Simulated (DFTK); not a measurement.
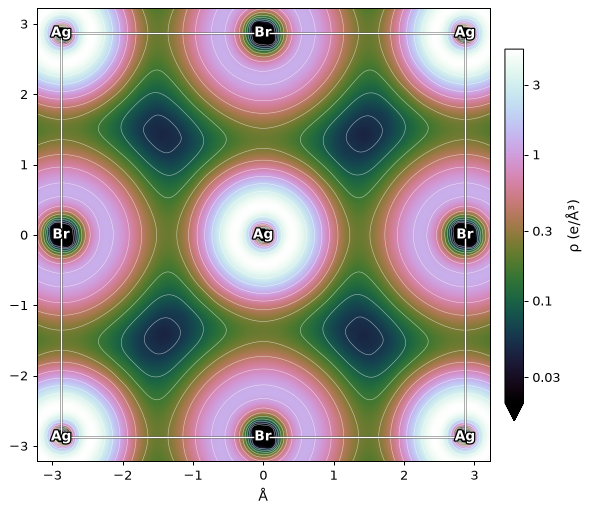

Figure. AgBr. Valence electron density on the (100) plane of the conventional cell.

Space group Fm-3m; computed pressure about 4 GPa in this cell.

All numbers below come from DFTK 0.8.2, DFTK Kohn-Sham DFT of a periodic cell, TASK, cp2k.nc.sr.PBE.v0_1.semicore.gth.

Core electrons are replaced by pseudopotentials, and the valence fields are smoothed inside the atomic spheres.

> Interpret the plot.

- The plane passes through Ag and Br nuclei.
- Ag–Br (2.87 Å): ρ at the midpoint is about 0.23 e/Å³.
- Between the atoms the lowest density in this plane is 0.04 e/Å³.

> Metal or insulator at this level of theory?

It is gapped, with a Kohn–Sham gap of 1.1 eV on the k-point mesh (the band edges may lie off the mesh, which would make the gap smaller).

Cost: the TASK band structure behind this (2 atoms in its input) took 3.3 min (wall time) on one thread of Intel Xeon 6975P-C (Granite Rapids). The command was `julia --threads=1 run.jl`. The host was shared with other jobs, which can slow a run.
